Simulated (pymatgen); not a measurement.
# Reading strain from powder lines: SrZn₂N₂

SrZn₂N₂ in the tetragonal space group I4/mcm; a = 6.626 Å and c = 7.498 Å (computed by DFT). Kinematic patterns for Cu Kα radiation (1.5418 Å), computed for this cell and for copies with all axes scaled by −2.0 % and +1.0 %.

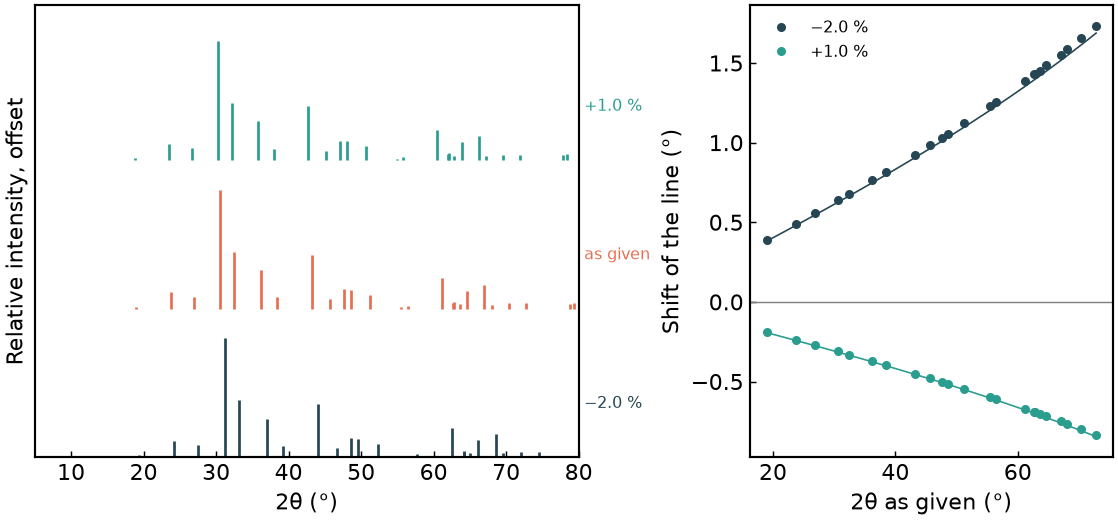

When every axis shrinks by 2.0 %, (110) at 18.94° moves by 0.39° and (510) at 72.78° by 1.73°. Differentiating Bragg's law gives Δ(2θ) = −2 tan θ · Δd/d (the curves on the right), so the same strain shifts lines at high angles most. That's why lattice constants are best taken from them. The structure is taken as given: this run doesn't tell whether it is the form that the compound takes at room conditions.

Run times and hardware (pymatgen, X-ray powder pattern, SrZn2N2): 2 runs, 1.2 to 1.3 s each, on 1 thread of Arm Neoverse V2, shared host.
